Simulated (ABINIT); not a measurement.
A series of runs on WO3 (Pm-3m).

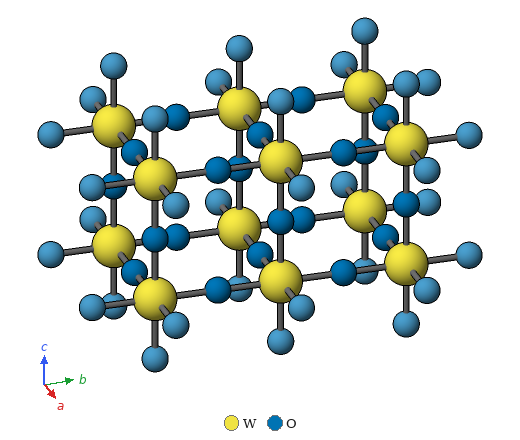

The structure (tungsten yellow, oxygen blue). 1×2×1 cells are drawn. Some periodic images of atoms are drawn too.

It takes space group Pm-3m (No. 221, cubic). The conventional cell has a = 3.806 Å, b = 3.806 Å, c = 3.806 Å, α = 90.00°, β = 90.00°, γ = 90.00°. Nearest to W lie 6 O at 1.90 Å. Nearest to O lie 2 W at 1.90 Å. Farther neighbours and most contacts between anions are not listed.

```xyz
4
Lattice="3.8062 0.0000 0.0000 0.0000 3.8062 0.0000 0.0000 0.0000 3.8062" Properties=species:S:1:pos:R:3 pbc="T T T"
W     0.0000    0.0000    0.0000
O     0.0000    0.0000    1.9031
O     0.0000    1.9031    0.0000
O     1.9031    0.0000    0.0000
```

The cell and positions are those that the Materials Project relaxed with its own functionals (PBE, PBE+U or r2SCAN), kept fixed. Spin-orbit coupling is left out unless a run names it.

G0W0 on PBEsol (4×4×4 mesh, Godby-Needs plasmon pole), bands and screening cutoff raised together. Program: ABINIT 10.8.3.

| run | 1000 / bands | G0W0 gap (eV) |
| --- | --- | --- |
| 706 bands, screening to 390.5 eV | 1.416 | 1.355 |
| 481 bands, screening to 300.4 eV | 2.079 | 1.340 |
| 318 bands, screening to 225.3 eV | 3.145 | 1.324 |
| 141 bands, screening to 125.2 eV | 7.092 | 1.355 |

**Question.** Fit the values against 1000 / bands by a straight line and predict the withheld run, 214 bands, screening to 170.3 eV (1000 / bands = 4.673). How good is the prediction?

Least squares: the means are x = 3.433 and y = 1.344 eV; Σ(x − x̄)(y − ȳ) = 0.02925 and Σ(x − x̄)² = 19.37, so the slope is 0.00151.

G0W0: 1.338 +0.00151 x eV, with an r.m.s. residual of 0.012 eV. It predicts 1.345 eV; the run gave 1.321 eV, a miss of −0.024 eV, 71 % of the range of the series. The form is too simple for this series: the cheapest rung is not yet where the law holds.

With all rows in place the slope between neighbours lies between -0.02264 and +0.01405, so the series is no line and its intercept is not to be trusted.

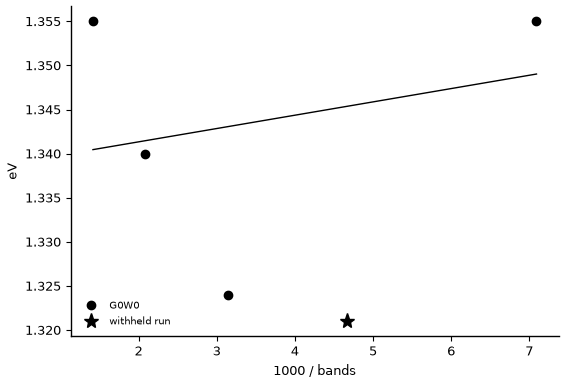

The fit and the withheld run.

Limits: not at the basis limit; no spin-orbit coupling; coarse k mesh.

Wall times in the study that this comes from, which may hold more runs than are used here (ABINIT, PBEsol, WO3, 4 atoms, cutoff 36 Ha), all on 4 MPI ranks of Arm Neoverse V1, shared host:

| run | k-mesh | bands | screening cutoff | frequencies | wall time |
| --- | --- | --- | --- | --- | --- |
| SCF | 6×6×6 | – | – | – | 21 s |
| states at fixed density | 4×4×4 | 1025 | – | – | 2.4 min |
| screening | 4×4×4 | 141 | 4.6 Ha | plasmon pole | 65 s |
| G0W0 self-energy | 4×4×4 | 141 | 4.6 Ha | plasmon pole | 23 s |
| screening | 4×4×4 | 214 | 6.3 Ha | plasmon pole | 2 min |
| G0W0 self-energy | 4×4×4 | 214 | 6.3 Ha | plasmon pole | 57 s |
| screening | 4×4×4 | 318 | 8.3 Ha | plasmon pole | 5.4 min |
| G0W0 self-energy | 4×4×4 | 318 | 8.3 Ha | plasmon pole | 3.6 min |
| screening | 4×4×4 | 481 | 11 Ha | plasmon pole | 12 min |
| G0W0 self-energy | 4×4×4 | 481 | 11 Ha | plasmon pole | 11 min |
| screening | 4×4×4 | 706 | 14.3 Ha | plasmon pole | 35 min |
| G0W0 self-energy | 4×4×4 | 706 | 14.3 Ha | plasmon pole | 36 min |

Each time is that of one step. Some steps read the files of earlier runs, which need not all be listed here.

[Paths, hosts, dates, memory and timing lines, banners, echoed tables and standing remarks are left out of the program output.]

[Logs are printed without paths, hosts, clocks, repeated set-up lines and the standing remarks that a program may print on its own settings, such as how far it seeks lower states.]

[Runs of the session that timed out or met a known fault of the program may be left out.]

[Hosts, paths, dates, database ids (printed as entryN), source tags and the programs' standing remarks are cut or masked in the printed files.]

[G0W0 gaps are taken among the corrected bands and points alone; a level outside them can change the order at an edge.]

[Where the unnamed code stands beside ABINIT at settings called matched, ABINIT's density can come from a denser mesh and the files from another edition; pairs whose starting gaps differed by over 0.03 eV were left out, so agreement reads better than it is.]
